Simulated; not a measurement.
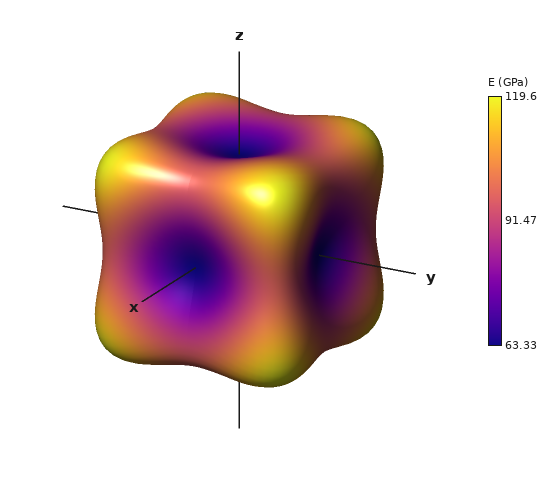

Plotted: Young's modulus as a surface whose radius and colour give its value in each direction for ZnS, space group F-43m (No. 216).

Starting cell:
```
CELL_PARAMETERS angstrom
0.00000 2.70200 2.70200
2.70200 0.00000 2.70200
2.70200 2.70200 0.00000
ATOMIC_POSITIONS crystal
Zn 0.75000 0.75000 0.75000
S 0.00000 0.00000 0.00000
```

Method: plane-wave DFT, no spin polarisation; elastic constants in Voigt order on the axes of the given cell. Level: LDA.

k mesh 7×7×7; occupations fixed; potentials built-in PAW; wave cutoff 420 eV; density cutoff 1680 eV; program settings xc grid level 1.

Between which limits does E lie over all directions?

Over all directions E runs from 63 to 120 GPa, a ratio of 1.89.

What is E along the Cartesian axes and along their diagonal?

E is 63 GPa along x, y and z alike, and 120 GPa along the body diagonal x + y + z.

Keep in mind: cell stressed by over 3 GPa.

The LDA elastic-constant run behind this (2 atoms in its input) took 11 s (wall time) on 2 threads of Intel Xeon Platinum 8259CL (Skylake/Cascade Lake), with a peak memory of 0.41 GiB. The host was shared with other jobs. The program was a development build.
